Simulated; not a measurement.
# Al2O: one candidate of a structure search, part 2 of 3

Where does this trial cell of Al2O go when cell and atoms are let free?

DFT PBE, scalar-relativistic, plane waves, PAW.

**4. A loose first relaxation**

Input file input.yaml:

```yaml
crystal:
  lattice:
    - [0.0, 3.4978137, 3.4978137]
    - [3.4978137, 0.0, 3.4978137]
    - [3.4978137, 3.4978137, 0.0]
  atoms:
    - { symbol: Al, position: [0.625, 0.625, 0.125] }
    - { symbol: Al, position: [0.625, 0.125, 0.625] }
    - { symbol: Al, position: [0.125, 0.625, 0.625] }
    - { symbol: Al, position: [0.625, 0.625, 0.625] }
    - { symbol: O, position: [0.25, 0.25, 0.25] }
    - { symbol: O, position: [0.0, 0.0, 0.0] }
basis:
  ecutwfc: 420
kpoints:
  mp_grid: { grid: [4, 4, 4] }
hamiltonian:
  xc: pbe
scf:
  occupations: { method: gaussian, width: 0.1 }
  lower_state_search: "off"
output:
  forces: true
  stress: true
  eigenvalues: true
relax:
  adjacent_minimum: "off"
  f_tol: 0.04
  max_steps: 70
  cell: { stress_tol: 0.4 }
```

Launch:

```
> dft run input.yaml --threads 1 --pin off --max-ram 2560MiB --backend cpu --events-out ev --progress --plain --runs-dir out
```

Output:

```text
Warning: RAYON_NUM_THREADS=1 ignored (pool sized by the plan → 1); use --threads N
Engine: dft, aarch64-unknown-linux-gnu
Pseudopotentials: kind: paw
Pseudopotential: Al, paw, valence charge 3, recommended cutoff 420 eV (normal), Al.paw
Pseudopotential: O, paw, valence charge 6, recommended cutoff 420 eV (normal), O.paw
Functional definition: PBE
  parameter kappa = 0.804
  parameter beta = 0.06672455060314922
  exchange = pbe_x(kappa = kappa, mu = beta*pi^2/3)
  correlation = pbe_c(beta = beta)
Crystal: 6 atoms, lattice volume = 85.589 Å³
Basis set: ecut = 420 eV, 1687 PW (Γ), exchange–correlation on 72×72×72 points (8 copies of the dense FFT grid, shifted against one another)
Bands: 18, of which v1, the nominal top of the filled ones, is band 12 counted from 1 (11 counted from 0)
Symmetry: 48 space group operations
Space group: Fd-3m (ITA 227), of the structure as read, at distance tolerance 4.4e-5 Å
k-points: 8 of 64
Non-local potential: Al, projectors of the file, l = 0: 2, l = 1: 2, l = 2: 1
Non-local potential: O, projectors of the file, l = 0: 2, l = 1: 2, l = 2: 1
PAW form: soft (Blöchl's): semilocal exchange-correlation on the pseudo side does not see the compensation charge
PAW one-centre angular grid: Al, 110 points (default); XC on 64 Gauss nodes
PAW one-centre angular grid: O, 110 points (default); XC on 64 Gauss nodes
Initial density: superposition of atomic densities (neutral atoms: chi_scale 0, normalization atom), corrected by the library's trained network
Initial wavefunctions: pseudopotential atomic-orbital guess
Functional: x = pbe(κ = 0.804, μ = 0.2195149727645171), c = pbe(β = 0.06672455060314922)
SCF iter   1: F=—  HF=-3276.157152 eV  |F-HF|=—  |Δ(HF+E_count)|=         —  Δρ=4.13e-3  dr2=3.14e-2  ethr=1.77e-3  ⟨swp⟩=6.0  Hψ=797  notcnv=0
preconditioner: auto → none  [insulator: Δε(μ)=0.313 eV  Ē_g=8.079 eV  σ=0.100 eV  W_gap=0.78  n_scr=14 (ndim 8)  ℏωp=19.7 eV  f_vac=0.000  D(μ)=4.46/eV (n_scr^D=50)  ε∞_Penn≈6.9]
SCF iter   2: F=—  HF=-3276.149873 eV  |F-HF|=—  |Δ(HF+E_count)|=   7.28e-3  Δρ=1.05e-3  dr2=8.54e-4  ethr=1.31e-4  ⟨swp⟩=1.2  Hψ=228  notcnv=0
SCF iter   3: F=—  HF=-3276.149886 eV  |F-HF|=—  |Δ(HF+E_count)|=   1.25e-5  Δρ=4.24e-4  dr2=1.38e-4  ethr=3.56e-6  ⟨swp⟩=2.1  Hψ=195  notcnv=0
SCF iter   4: F=—  HF=-3276.149893 eV  |F-HF|=—  |Δ(HF+E_count)|=   7.77e-6  Δρ=1.18e-4  dr2=1.07e-5  ethr=5.77e-7  ⟨swp⟩=1.0  Hψ=137  notcnv=0
SCF iter   5: F=—  HF=-3276.149874 eV  |F-HF|=—  |Δ(HF+E_count)|=   1.90e-5  Δρ=1.78e-5  dr2=2.87e-7  ethr=4.46e-8  ⟨swp⟩=2.2  Hψ=218  notcnv=0
SCF iter   6: F=-3276.149874 eV  HF=-3276.149874 eV  |F-HF|=5.88e-10  |Δ(HF+E_count)|=   4.14e-8  Δρ=1.34e-6  dr2=1.57e-9  ethr=4.17e-10  ⟨swp⟩=6.5  Hψ=621  notcnv=0
SCF 1 converged in 6 iterations: F = -3276.149874 eV  dr2 = 1.57e-9
relax step   1: F+E_penalty+E_count = -3276.14987438 eV  Δ(F+E_penalty+E_count) = +0.000e0 eV  max|allowed force component| = 2.313e-17 eV/Å  Δτ_max = 0.0000 Å  P = +9.531 GPa  Ω = 85.589 Å³  (6 SCF iters, dr2 threshold 1.00e-7 eV, accepted)
Crystal: 6 atoms, lattice volume = 92.337 Å³
Basis set: ecut = 420 eV, 1807 PW (Γ), exchange–correlation on 72×72×72 points (8 copies of the dense FFT grid, shifted against one another)
Initial density: handed on by an earlier stage of this run
Initial wavefunctions: those handed on with the density
iter 1 solved again at ethr=1.43e-3 eV; its pass at ethr=3.10e-3 eV (dr2=3.43e-1 eV) is discarded
SCF iter   1: F=—  HF=-3276.428686 eV  |F-HF|=—  |Δ(HF+E_count)|=         —  Δρ=1.37e-2  dr2=3.44e-1  ethr=1.43e-3  ⟨swp⟩=1.0  Hψ=994  notcnv=0
preconditioner: auto → none  [insulator: Δε(μ)=0.205 eV  Ē_g=7.803 eV  σ=0.100 eV  W_gap=0.61  n_scr=14 (ndim 8)  ℏωp=18.9 eV  f_vac=0.000  D(μ)=4.37/eV (n_scr^D=50)  ε∞_Penn≈6.9]
SCF iter   2: F=—  HF=-3276.379187 eV  |F-HF|=—  |Δ(HF+E_count)|=   4.95e-2  Δρ=4.98e-3  dr2=4.29e-2  ethr=1.43e-3  ⟨swp⟩=1.0  Hψ=144  notcnv=0
SCF iter   3: F=—  HF=-3276.373297 eV  |F-HF|=—  |Δ(HF+E_count)|=   5.89e-3  Δρ=4.99e-4  dr2=1.36e-4  ethr=1.79e-4  ⟨swp⟩=1.0  Hψ=192  notcnv=0
SCF iter   4: F=—  HF=-3276.373473 eV  |F-HF|=—  |Δ(HF+E_count)|=   1.76e-4  Δρ=6.36e-5  dr2=4.88e-6  ethr=5.66e-7  ⟨swp⟩=2.0  Hψ=234  notcnv=0
iter 5 did not close the SCF: its close was put off for the readings that it lacked (scf_convergence_deferred on its scf_iter line)
SCF iter   5: F=-3276.373472 eV  HF=-3276.373472 eV  |F-HF|=3.06e-8  |Δ(HF+E_count)|=   6.64e-7  Δρ=1.05e-5  dr2=1.35e-7  ethr=2.03e-8  ⟨swp⟩=2.2  Hψ=224  notcnv=0
SCF iter   6: F=-3276.373472 eV  HF=-3276.373472 eV  |F-HF|=4.89e-10  |Δ(HF+E_count)|=   3.71e-8  Δρ=1.09e-6  dr2=1.59e-9  ethr=5.61e-10  ⟨swp⟩=4.2  Hψ=549  notcnv=0
SCF 2 converged in 6 iterations: F = -3276.373472 eV  dr2 = 1.59e-9
relax step   2: F+E_penalty+E_count = -3276.37347244 eV  Δ(F+E_penalty+E_count) = -2.236e-1 eV  max|allowed force component| = 8.789e-17 eV/Å  Δτ_max = 0.0000 Å  P = +2.168 GPa  Ω = 92.337 Å³  energy of the carried Pulay correction = -1.366e-2 eV  (6 SCF iters, dr2 threshold 6.00e-7 eV, accepted)
Crystal: 6 atoms, lattice volume = 94.530 Å³
Basis set: ecut = 420 eV, 1837 PW (Γ), exchange–correlation on 72×72×72 points (8 copies of the dense FFT grid, shifted against one another)
iter 1 solved again at ethr=1.18e-4 eV; its pass at ethr=3.10e-3 eV (dr2=2.84e-2 eV) is discarded
SCF iter   1: F=—  HF=-3276.390491 eV  |F-HF|=—  |Δ(HF+E_count)|=         —  Δρ=4.00e-3  dr2=3.01e-2  ethr=1.18e-4  ⟨swp⟩=1.0  Hψ=875  notcnv=0
preconditioner: auto → none  [insulator: Δε(μ)=0.194 eV  Ē_g=7.634 eV  σ=0.100 eV  W_gap=0.66  n_scr=14 (ndim 8)  ℏωp=18.7 eV  f_vac=0.000  D(μ)=4.78/eV (n_scr^D=58)  ε∞_Penn≈7.0]
SCF iter   2: F=—  HF=-3276.385774 eV  |F-HF|=—  |Δ(HF+E_count)|=   4.72e-3  Δρ=5.55e-4  dr2=3.75e-4  ethr=1.18e-4  ⟨swp⟩=1.0  Hψ=144  notcnv=0
SCF iter   3: F=—  HF=-3276.385742 eV  |F-HF|=—  |Δ(HF+E_count)|=   3.24e-5  Δρ=1.38e-4  dr2=1.00e-5  ethr=1.56e-6  ⟨swp⟩=2.0  Hψ=218  notcnv=0
SCF iter   4: F=—  HF=-3276.385744 eV  |F-HF|=—  |Δ(HF+E_count)|=   2.43e-6  Δρ=4.04e-5  dr2=2.75e-6  ethr=4.17e-8  ⟨swp⟩=2.0  Hψ=223  notcnv=0
iter 5 did not close the SCF: its close was put off for the readings that it lacked (scf_convergence_deferred on its scf_iter line)
SCF iter   5: F=-3276.385744 eV  HF=-3276.385744 eV  |F-HF|=7.09e-8  |Δ(HF+E_count)|=   5.28e-7  Δρ=9.97e-6  dr2=1.40e-7  ethr=1.15e-8  ⟨swp⟩=1.1  Hψ=150  notcnv=0
SCF iter   6: F=-3276.385744 eV  HF=-3276.385744 eV  |F-HF|=2.86e-11  |Δ(HF+E_count)|=   1.97e-8  Δρ=5.78e-7  dr2=2.16e-10  ethr=5.83e-10  ⟨swp⟩=2.0  Hψ=454  notcnv=0
SCF 3 converged in 6 iterations: F = -3276.385744 eV  dr2 = 2.16e-10
relax step   3: F+E_penalty+E_count = -3276.38574394 eV  Δ(F+E_penalty+E_count) = -1.227e-2 eV  max|allowed force component| = 5.243e-17 eV/Å  Δτ_max = 0.0000 Å  P = +0.277 GPa  Ω = 94.530 Å³  energy of the carried Pulay correction = -1.788e-2 eV  (6 SCF iters, dr2 threshold 6.00e-7 eV, accepted)
Initial wavefunctions: pseudopotential atomic-orbital guess (no wavefunctions were taken with the density)
iter 1 solved again at ethr=1.28e-6 eV; its pass at ethr=3.10e-3 eV (dr2=3.08e-4 eV) is discarded
SCF iter   1: F=—  HF=-3276.417164 eV  |F-HF|=—  |Δ(HF+E_count)|=         —  Δρ=8.20e-4  dr2=1.42e-4  ethr=1.28e-6  ⟨swp⟩=2.2  Hψ=1129  notcnv=0
preconditioner: auto → none  [insulator: Δε(μ)=0.193 eV  Ē_g=7.608 eV  σ=0.100 eV  W_gap=0.67  n_scr=14 (ndim 8)  ℏωp=18.7 eV  f_vac=0.000  D(μ)=4.80/eV (n_scr^D=58)  ε∞_Penn≈7.0]
SCF iter   2: F=—  HF=-3276.417338 eV  |F-HF|=—  |Δ(HF+E_count)|=   1.74e-4  Δρ=3.52e-4  dr2=1.59e-5  ethr=5.90e-7  ⟨swp⟩=2.5  Hψ=235  notcnv=0
SCF iter   3: F=—  HF=-3276.417374 eV  |F-HF|=—  |Δ(HF+E_count)|=   3.59e-5  Δρ=4.66e-5  dr2=3.13e-7  ethr=6.63e-8  ⟨swp⟩=2.0  Hψ=237  notcnv=0
SCF iter   4: F=—  HF=-3276.417376 eV  |F-HF|=—  |Δ(HF+E_count)|=   2.47e-6  Δρ=4.51e-6  dr2=2.96e-8  ethr=1.31e-9  ⟨swp⟩=2.0  Hψ=241  notcnv=0
iter 5 did not close the SCF: its close was put off for the readings that it lacked (scf_convergence_deferred on its scf_iter line)
SCF iter   5: F=-3276.417376 eV  HF=-3276.417376 eV  |F-HF|=1.87e-10  |Δ(HF+E_count)|=  7.55e-11  Δρ=6.69e-7  dr2=2.80e-10  ethr=1.23e-10  ⟨swp⟩=2.0  Hψ=204  notcnv=0
SCF iter   6: F=-3276.417376 eV  HF=-3276.417376 eV  |F-HF|=4.55e-13  |Δ(HF+E_count)|=  3.59e-10  Δρ=9.79e-8  dr2=8.15e-12  ethr=1.17e-12  ⟨swp⟩=1.4  Hψ=448  notcnv=0
SCF 4 converged in 6 iterations: F = -3276.417376 eV  dr2 = 8.15e-12
relax step   4: F+E_penalty+E_count = -3276.41737625 eV  Δ(F+E_penalty+E_count) = -3.163e-2 eV  max|allowed force component| = 1.002e-16 eV/Å  Δτ_max = 0.0000 Å  P = +0.783 GPa  Ω = 94.530 Å³  stress off target by 7.83e-1 GPa  SCF on the basis re-selected at this cell (its energy is not comparable with the rows above)  (6 SCF iters)
basis re-selected at this cell: Δ(F+E_penalty+E_count) = -3.163e-2 eV, ΔP = +0.506 GPa vs the last step (what re-selecting the basis moved, of the pressure what is left beyond the Pulay correction that the steps carried, after the strain that the cell walked since its last selection, with what the two solves' SCF thresholds leave and, on support functions, any second-order correction that the steps lacked; it is no measure of the basis error at this ecutwfc). This SCF's stress stands 7.83e-1 GPa from its target on what of the cell is left free (relax.cell.stress_tol is 4.00e-1 GPa) and its largest allowed force component is 1.00e-16 eV/Å (relax.f_tol is 4.00e-2 eV/Å): not within both, so this SCF does not close the relaxation
Crystal: 6 atoms, lattice volume = 95.465 Å³
iter 1 solved again at ethr=2.06e-5 eV; its pass at ethr=3.10e-3 eV (dr2=4.95e-3 eV) is discarded
SCF iter   1: F=—  HF=-3276.418908 eV  |F-HF|=—  |Δ(HF+E_count)|=         —  Δρ=1.67e-3  dr2=5.25e-3  ethr=2.06e-5  ⟨swp⟩=1.0  Hψ=796  notcnv=0
preconditioner: auto → none  [insulator: Δε(μ)=0.180 eV  Ē_g=7.576 eV  σ=0.100 eV  W_gap=0.64  n_scr=14 (ndim 8)  ℏωp=18.6 eV  f_vac=0.000  D(μ)=4.86/eV (n_scr^D=58)  ε∞_Penn≈7.0]
SCF iter   2: F=—  HF=-3276.418095 eV  |F-HF|=—  |Δ(HF+E_count)|=   8.13e-4  Δρ=2.24e-4  dr2=6.14e-5  ethr=2.06e-5  ⟨swp⟩=1.0  Hψ=144  notcnv=0
SCF iter   3: F=—  HF=-3276.418063 eV  |F-HF|=—  |Δ(HF+E_count)|=   3.21e-5  Δρ=5.63e-5  dr2=1.74e-6  ethr=2.56e-7  ⟨swp⟩=2.0  Hψ=219  notcnv=0
iter 4 did not close the SCF: its close was put off for the readings that it lacked (scf_convergence_deferred on its scf_iter line)
SCF iter   4: F=-3276.418063 eV  HF=-3276.418063 eV  |F-HF|=3.36e-7  |Δ(HF+E_count)|=   4.79e-7  Δρ=1.66e-5  dr2=4.66e-7  ethr=7.24e-9  ⟨swp⟩=2.0  Hψ=223  notcnv=0
iter 5 did not close the SCF: its close was put off for the readings that it lacked (scf_convergence_deferred on its scf_iter line)
SCF iter   5: F=-3276.418063 eV  HF=-3276.418063 eV  |F-HF|=8.25e-9  |Δ(HF+E_count)|=   7.94e-8  Δρ=3.74e-6  dr2=1.84e-8  ethr=1.94e-9  ⟨swp⟩=1.2  Hψ=160  notcnv=0
SCF iter   6: F=-3276.418063 eV  HF=-3276.418063 eV  |F-HF|=3.64e-12  |Δ(HF+E_count)|=   1.70e-9  Δρ=2.37e-7  dr2=4.11e-11  ethr=7.67e-11  ⟨swp⟩=1.8  Hψ=411  notcnv=0
SCF 5 converged in 6 iterations: F = -3276.418063 eV  dr2 = 4.11e-11
relax step   5: F+E_penalty+E_count = -3276.41806292 eV  Δ(F+E_penalty+E_count) = -6.867e-4 eV  max|allowed force component| = 1.357e-16 eV/Å  Δτ_max = 0.0000 Å  P = +0.093 GPa  Ω = 95.465 Å³  energy of the carried Pulay correction = -1.854e-3 eV  (6 SCF iters, dr2 threshold 6.00e-7 eV, accepted)
iter 1 solved again at ethr=3.25e-7 eV; its pass at ethr=3.10e-3 eV (dr2=7.80e-5 eV) is discarded
SCF iter   1: F=—  HF=-3276.420123 eV  |F-HF|=—  |Δ(HF+E_count)|=         —  Δρ=8.77e-5  dr2=8.70e-7  ethr=3.25e-7  ⟨swp⟩=3.4  Hψ=1188  notcnv=0
preconditioner: auto → none  [insulator: Δε(μ)=0.179 eV  Ē_g=7.565 eV  σ=0.100 eV  W_gap=0.64  n_scr=14 (ndim 8)  ℏωp=18.6 eV  f_vac=0.000  D(μ)=4.87/eV (n_scr^D=58)  ε∞_Penn≈7.1]
SCF iter   2: F=—  HF=-3276.420114 eV  |F-HF|=—  |Δ(HF+E_count)|=   9.42e-6  Δρ=4.06e-5  dr2=1.02e-7  ethr=3.62e-9  ⟨swp⟩=2.1  Hψ=234  notcnv=0
iter 3 did not close the SCF: its close was put off for the readings that it lacked (scf_convergence_deferred on its scf_iter line)
SCF iter   3: F=-3276.420121 eV  HF=-3276.420121 eV  |F-HF|=1.61e-7  |Δ(HF+E_count)|=   7.04e-6  Δρ=6.04e-6  dr2=3.69e-9  ethr=4.26e-10  ⟨swp⟩=2.0  Hψ=238  notcnv=0
iter 4 did not close the SCF: its close was put off for the readings that it lacked (scf_convergence_deferred on its scf_iter line)
SCF iter   4: F=-3276.420121 eV  HF=-3276.420121 eV  |F-HF|=1.98e-10  |Δ(HF+E_count)|=   1.61e-7  Δρ=7.27e-7  dr2=5.66e-10  ethr=1.54e-11  ⟨swp⟩=2.0  Hψ=241  notcnv=0
iter 5 did not close the SCF: its close was put off for the readings that it lacked (scf_convergence_deferred on its scf_iter line)
SCF iter   5: F=-3276.420121 eV  HF=-3276.420121 eV  |F-HF|=0.00e0  |Δ(HF+E_count)|=  6.21e-10  Δρ=1.01e-7  dr2=6.52e-12  ethr=2.36e-12  ⟨swp⟩=1.0  Hψ=144  notcnv=0
SCF iter   6: F=-3276.420121 eV  HF=-3276.420121 eV  |F-HF|=9.09e-13  |Δ(HF+E_count)|=  4.09e-12  Δρ=1.60e-8  dr2=8.26e-14  ethr=1.00e-12  ⟨swp⟩=1.1  Hψ=321  notcnv=0
SCF 6 converged in 6 iterations: F = -3276.420121 eV  dr2 = 8.26e-14
relax step   6: F+E_penalty+E_count = -3276.42012087 eV  Δ(F+E_penalty+E_count) = -2.058e-3 eV  max|allowed force component| = 8.635e-17 eV/Å  Δτ_max = 0.0000 Å  P = +0.103 GPa  Ω = 95.465 Å³  stress off target by 1.03e-1 GPa  SCF on the basis re-selected at this cell (its energy is not comparable with the rows above)  (6 SCF iters)
basis re-selected at this cell: Δ(F+E_penalty+E_count) = -2.058e-3 eV, ΔP = +0.010 GPa vs the last step (what re-selecting the basis moved, of the pressure what is left beyond the Pulay correction that the steps carried, after the strain that the cell walked since its last selection, with what the two solves' SCF thresholds leave and, on support functions, any second-order correction that the steps lacked; it is no measure of the basis error at this ecutwfc). This SCF's stress stands 1.03e-1 GPa from its target on what of the cell is left free (relax.cell.stress_tol is 4.00e-1 GPa) and its largest allowed force component is 8.64e-17 eV/Å (relax.f_tol is 4.00e-2 eV/Å): within both
SCF converged after 6 iterations
Free energy (F): -3276.420121 eV
Harris-Foulkes:  -3276.420121 eV  (|F-HF|=9.09e-13)
Internal energy: -3276.395753 eV  (E = F + TS)
E sigma→0 (E₀):  -3276.407937 eV
Entropy (-TS):   -0.024368 eV (-4.061 meV/atom)
Fermi energy:    5.116343 eV
--- Per-component energies (eV) ---
  E_band       = -2.587062
  E_kinetic    = 422.148133
  E_local      = -827.668968  (includes V_loc(G=0)·N_el)
  E_nonlocal   = 141.495509
  E_hartree    = 319.346425
  E_xc         = -299.929441
  E_vxc        = -294.980953  (∫ρ·V_xc dr)
  E_paw        = -2182.324608  (= ΣΔE_a)
  E_vpaw       = -82.278059  (= ΣTr[D̂ρ^β])
  E_aug_tail   = 0.004425  (compensation charges beyond the density's cutoff)
  E_ewald      = -849.467229
  E_smearing   = -0.024368  (= −TS)
  E_closure    = 0.000000  (closes the sum)
  Σ components = -3276.420121   (vs F -3276.420121, Δ=0.00e0)
--- Forces (eV/Å), atoms counted from 1 ---
  atom   1  Al    -0.00000000     0.00000000     0.00000000
  atom   2  Al     0.00000000    -0.00000000    -0.00000000
  atom   3  Al     0.00000000     0.00000000    -0.00000000
  atom   4  Al     0.00000000    -0.00000000     0.00000000
  atom   5  O     -0.00000000     0.00000000    -0.00000000
  atom   6  O      0.00000000     0.00000000     0.00000000
  max |Σ_I F_I| component: 9.25e-17 eV/Å
--- Stress (GPa, compression-positive) ---
        0.103192      -0.000000       0.000000
       -0.000000       0.103192      -0.000000
       -0.000000      -0.000000       0.103192
  P = ⅓ Tr σ = 0.1032 GPa (1.032 kbar)
--- Band table (eV; the first three rows and the last of 8) ---
  k-point 0: bands = ["-11.2372", "-10.6477", "-3.7243", "0.8478", "2.4519", "2.4519", "2.4519", "2.7973", "2.7973", "2.7973", "4.4544", "4.4544", "4.4544", "6.6039", "6.6039", "6.6039", "6.8948", "6.8948"]
  k-point 1: bands = ["-11.1586", "-10.7015", "-3.5950", "-0.2011", "1.9182", "2.0746", "2.0746", "2.9419", "2.9419", "3.8829", "4.3263", "4.3263", "5.0871", "6.6653", "6.6653", "6.7759", "8.1119", "8.1119"]
  k-point 2: bands = ["-11.0534", "-10.7809", "-3.4092", "-1.0972", "2.0818", "2.0818", "2.4056", "2.4247", "2.4247", "3.5698", "4.7640", "4.7640", "4.9493", "6.7548", "6.7548", "8.7834", "9.5503", "9.5503"]
  k-point 7: bands = ["-10.9094", "-10.9094", "-2.4858", "-2.4858", "1.1794", "1.1794", "2.4395", "2.4395", "4.2002", "4.2002", "4.9870", "4.9870", "6.6273", "6.6273", "6.7458", "6.7458", "9.7455", "9.7455"]
--- Relaxed structure (4 steps of the walk, 4 accepted, 2 SCFs on fresh bases) ---
  F+E_penalty+E_count = -3276.42012087 eV   max|allowed force component| = 8.635e-17 eV/Å   (the final SCF, on the basis selected at the relaxed cell)
  cell:  # Å, volume = 95.4651 Å³
    - [-2.961684994120561e-34, 3.627479037276455, 3.627479037276455]
    - [3.627479037276455, 3.85337509987729e-34, 3.627479037276455]
    - [3.627479037276455, 3.627479037276455, 4.394758378372446e-34]
  atoms:
    - { symbol: Al, position: [0.625, 0.625, 0.12500000000000022] }
    - { symbol: Al, position: [0.625, 0.12500000000000022, 0.6249999999999999] }
    - { symbol: Al, position: [0.12500000000000022, 0.625, 0.6249999999999999] }
    - { symbol: Al, position: [0.625, 0.625, 0.625] }
    - { symbol: O, position: [0.25, 0.25, 0.25] }
    - { symbol: O, position: [1.7086105411150513e-33, -2.0311377854768165e-33, -1.3302575970771543e-33] }
```

Wall time 7 s (1 thread of Arm Neoverse V1, shared host); peak memory 0.32 GiB.

The steps of the relaxation:

```csv
step,energy from step 1 (eV/cell),largest force component (eV/Å),pressure (GPa),volume (Å³)
1,0.0000,0.0000,9.53,85.59
2,-0.2236,0.0000,2.17,92.34
3,-0.2359,0.0000,0.28,94.53
4,-0.2675,0.0000,0.78,94.53
5,-0.2682,0.0000,0.09,95.47
6,-0.2702,0.0000,0.10,95.47
```

Step 1 is the start. Steps 4, 6 each repeat the geometry before them on a plane-wave basis chosen anew, so the energy can jump there without any move.

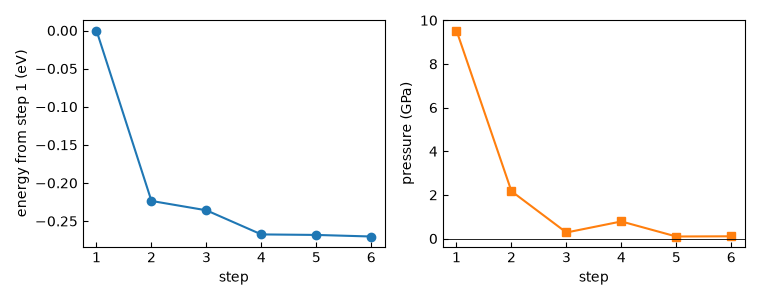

Energy and pressure along the relaxation.

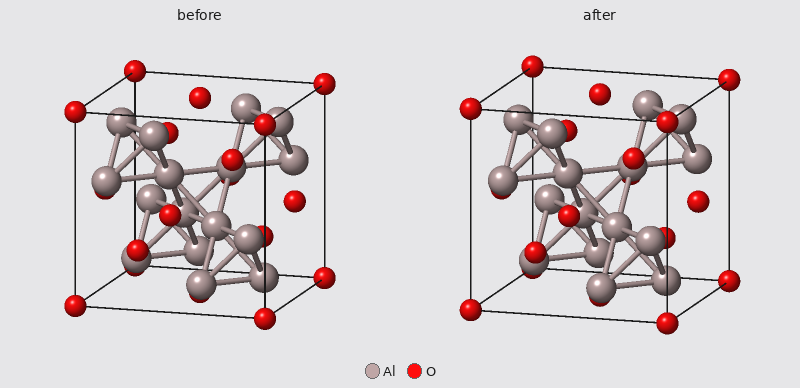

The structure before (left) and after (right) the relaxation, drawn at the same scale.

Lengths and angles in the start's conventional setting:

|  | before | after | change |
| --- | --- | --- | --- |
| a (Å) | 6.996 | 7.255 | +3.7 % |
| b (Å) | 6.996 | 7.255 | +3.7 % |
| c (Å) | 6.996 | 7.255 | +3.7 % |
| volume (Å³/atom) | 14.26 | 15.91 | +11.5 % |
| shortest distance (Å) | 2.473 | 2.565 | +3.7 % |
| space group (0.01 Å) | Fd-3m | Fd-3m | same |

The run keeps the 48 symmetry operations of the start, so it could not have lowered the symmetry.

(Continued in part 3 of 3.)
